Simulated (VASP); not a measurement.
# Neighbours in Ni₃Si, shell by shell

Ni₃Si in the cubic space group Pm3̄m; a = 3.427 Å. Cell and atoms were relaxed with LDA in VASP.

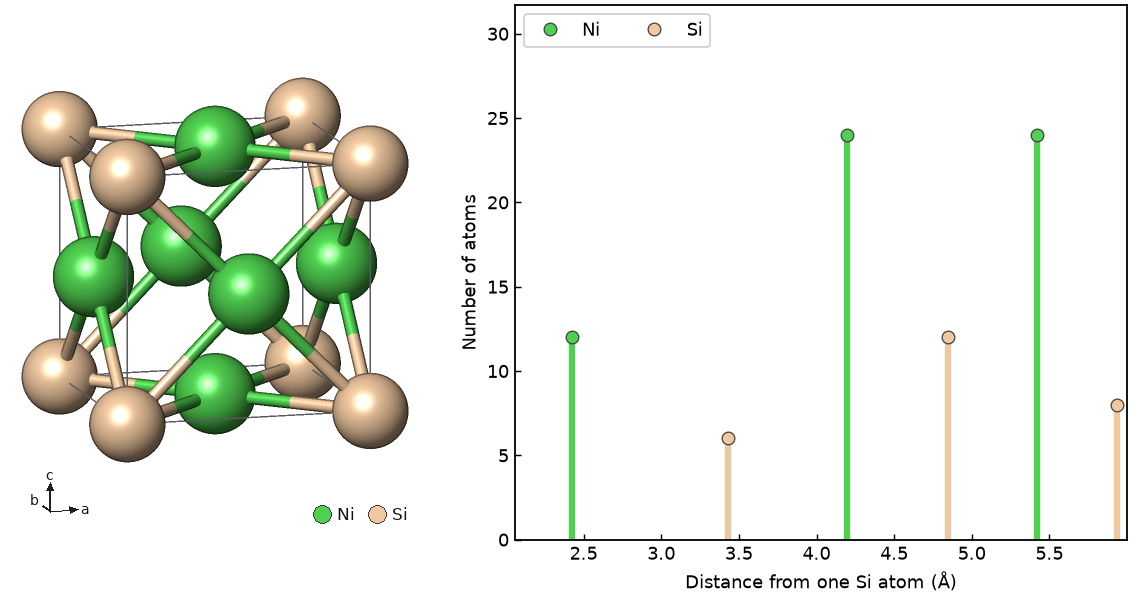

Counting outward from one Si, the atoms come in shells: 12 Ni at 2.42 Å, 6 Si at 3.43 Å, 24 Ni at 4.20 Å and 12 Si at 4.85 Å. These are the distances at which a pair distribution function of the crystal peaks. The nearest other Si atoms lie 3.43 Å away, 1.41 times as far as the first shell.

```
distance (Å)  element  atoms
       2.424       Ni     12
       3.427       Si      6
       4.198       Ni     24
       4.847       Si     12
       5.419       Ni     24
       5.936       Si      8
```

Whether Ni₃Si takes this structure at room conditions isn't tested here.

Cost of the run (VASP, whole script (driven by ASE), LDA, spin-polarised, SiNi3, 4 atoms, k-mesh 9×9×9, cutoff 400 eV): 12 s of wall time on 4 MPI ranks of Intel Xeon 6975P-C (Granite Rapids), shared host.
